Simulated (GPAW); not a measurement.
Consider LiTiFeO4 (P1).

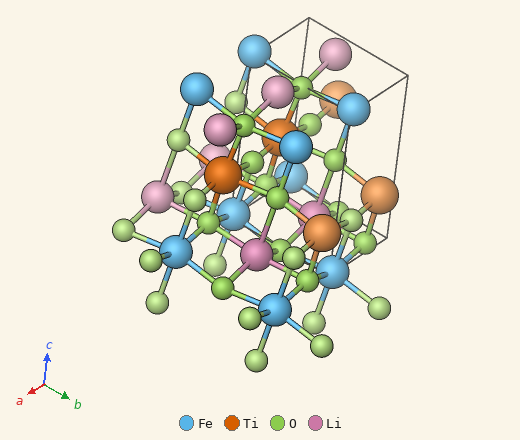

The structure (iron blue, titanium orange, oxygen green, lithium pink). 2×1×1 cells are drawn. Some periodic images of atoms are drawn too.

```
Fe Ti O Li
1.0
     3.95294    0.00000    0.00000
    -0.00154    3.99059    0.00000
    -1.96970   -1.99111    4.66820
Fe Ti O Li
1 1 4 1
Direct
  0.96826 0.00941 0.01957
  0.76558 0.25914 0.53323
  0.19211 0.23538 0.47001
  0.51156 0.05398 0.10803
  0.75557 0.79234 0.58048
  0.93864 0.47881 0.95682
  0.49922 0.53999 0.08186
```

Absorber: atom 2, with 1 O at 1.83 Å, 4 O at 1.97 to 2.05 Å and 1 O at 2.16 Å (distorted octahedral, site symmetry 1). Method: GPAW, LDA + U (Fe 4.3 eV), full core hole (charged cell), 14-atom cell with 5.4 Å between holes, 3×3×3 k points, dipole transitions, Gaussian full width 0.94 eV up to 4 eV, rising linearly to 3.5 eV at 25 eV.

Where do the maxima of the Ti K edge fall?

Main maxima up to 30 eV above the zero (height): 2.5 eV (0.35), 5.1 eV (0.33) and 17.4 eV (3.02). A K edge sees empty p states. The first eV above the zero hold little dipole weight, as the lowest empty bands are of d character; the main edge, of 4p character, rises through 0.6 near 12 eV above the zero. The total-energy difference plus the lowest empty eigenvalue puts the zero at 4948.42 eV. The tabulated edge of the element is 4966 eV. The functional and the charged cell's background leave an error in such absolute values: in the free atom LDA prices this hole 13.2 eV below PBE (computed apart), and PBE is itself good to a few eV.

The Ti K spectrum (energy from the lowest empty level; intensity scaled to a mean of 1 over the first 20 eV; polarised curves are means over the symmetry-equivalent atoms):

```csv
E (eV),isotropic,ε ∥ x,ε ∥ y,ε ∥ z
-2.0,0.00,0.00,0.00,0.00
-0.5,0.01,0.01,0.02,0.01
1.0,0.05,0.08,0.04,0.03
2.5,0.35,0.72,0.17,0.15
4.0,0.06,0.10,0.06,0.01
5.5,0.26,0.36,0.28,0.12
7.0,0.11,0.09,0.09,0.16
8.5,0.37,0.26,0.34,0.51
10.0,0.36,0.30,0.39,0.39
11.5,0.43,0.44,0.48,0.38
13.0,1.07,1.32,1.10,0.79
14.5,1.95,2.57,1.94,1.34
16.0,2.54,2.53,2.63,2.46
17.5,3.02,2.19,3.38,3.50
19.0,2.42,1.76,2.58,2.91
20.5,1.84,1.51,1.74,2.26
22.0,1.47,1.37,1.45,1.59
23.5,1.22,1.25,1.33,1.10
25.0,1.21,1.21,1.30,1.11
26.5,1.29,1.30,1.36,1.23
28.0,1.26,1.32,1.29,1.16
29.5,1.28,1.35,1.28,1.21
31.0,1.55,1.42,1.53,1.69
```

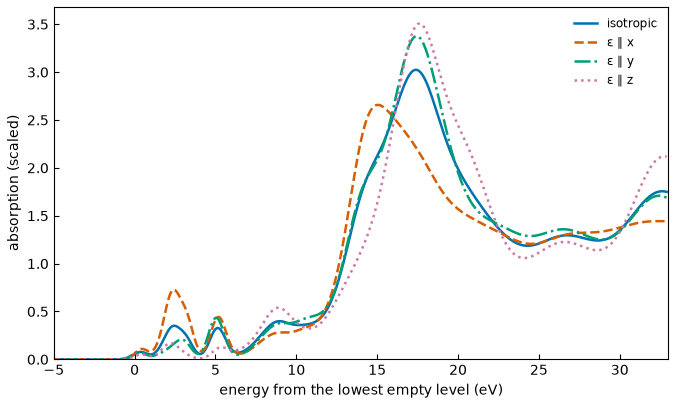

The Ti K edge.

The hole lies in one spin channel, while the script sums the empty states of both and takes the lower zero; where the two channels are split, this blurs and shifts the curve. Quadrupole 1s→3d transitions, which feed the pre-edge, are not in the dipole spectrum. The spins start ferromagnetically in a simple order, which needn't be the measured one; gap and edge can depend on it. The holes are only 5.4 Å apart, so the shape is probably not converged with cell size; no larger cell was run here. The mesh is coarse (0.44 Å⁻¹ between points), so small maxima may be mesh ripples. The structure is a computed Materials Project entry and may be a hypothetical form.

Wall times of the underlying runs (GPAW, LDA+U, spin-polarised, LiTiFeO4, cutoff 500 eV), all on 2 MPI ranks of Arm Neoverse V2, shared host:

| run | atoms | k-mesh | spectrum's k-mesh | empty bands | core hole | wall time |
| --- | --- | --- | --- | --- | --- | --- |
| SCF | 7 | 4×4×3 | – | – | – | 68 s |
| core-level spectrum | 14 | 3×3×2 | 3×3×3 | 111 | FCH | 4.8 min |

[Banner, clock and machine lines of the logs are left out without a mark of their own.]

[Logs are printed without paths, hosts, clocks, repeated set-up lines and the standing remarks that a program may print on its own settings, such as how far it seeks lower states.]

[Hosts, paths, dates, database ids (printed as entryN), source tags and the programs' standing remarks are cut or masked in the printed files.]

[Lists of maxima count a maximum above −3 eV only where it reaches 4 % of the highest in the window and stands out from its surroundings by 2 % of it (1.5 % where it reaches 55 %); shoulders and weaker maxima are passed over, and of the rest the first, up to two pre-edge ones and the few strongest are named.]
